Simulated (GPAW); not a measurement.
Two runs for the S K edge of atom 2 in HfS2 (P-3m1). Run A: GPAW, LDA, full core hole (charged cell), 9-atom cell with 6.3 Å between holes, 5×5×5 k points, dipole transitions, Gaussian full width 0.9 eV up to 4 eV, rising linearly to 3.5 eV at 25 eV, without spin-orbit coupling. Run B differs in one choice.

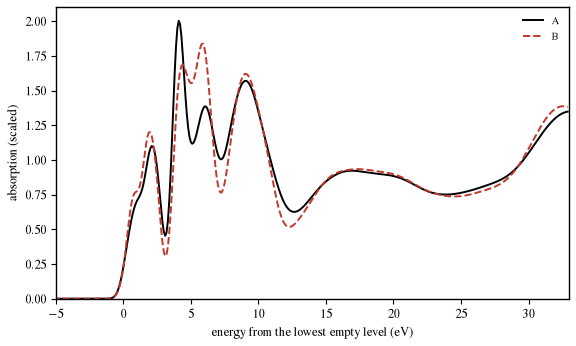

Energy from the lowest empty level; intensity scaled to a mean of 1 over the first 20 eV.

What was changed?
a) the broadening
b) the volume of the cell
c) the plane-wave cutoff
d) the size of the supercell

(d): run B changes the supercell atoms from 9 to 3, and the k mesh follows the cell. The scaled spectrum changes by 16 % r.m.s. Another feature, at 5.9 eV (1.84), becomes the highest below 16 eV; the one at 4.1 eV (2.00) is now at 4.4 eV (1.68). Other settings could leave a like mark; this is the one that was changed.

Wall times of the underlying runs (GPAW, LDA, HfS2, cutoff 430 eV), all on 4 MPI ranks of Intel Xeon Platinum 8375C at 2.90GHz (Ice Lake), shared host:

| run | atoms | k-mesh | spectrum's k-mesh | empty bands | core hole | wall time |
| --- | --- | --- | --- | --- | --- | --- |
| SCF | 3 | 8×8×4 | – | – | – | 7.5 s |
| core-level spectrum | 9 | 4×4×4 | 5×5×5 | 142 | FCH | 2.9 min |
| core-level spectrum (altered settings) | 3 | 6×6×3 | 7×7×4 | 50 | FCH | 12 s |

[Hosts, paths, dates, database ids (printed as entryN), source tags and the programs' standing remarks are cut or masked in the printed files.]

[Lists of maxima count a maximum above −3 eV only where it reaches 4 % of the highest in the window and stands out from its surroundings by 2 % of it (1.5 % where it reaches 55 %); shoulders and weaker maxima are passed over, and of the rest the first, up to two pre-edge ones and the few strongest are named.]
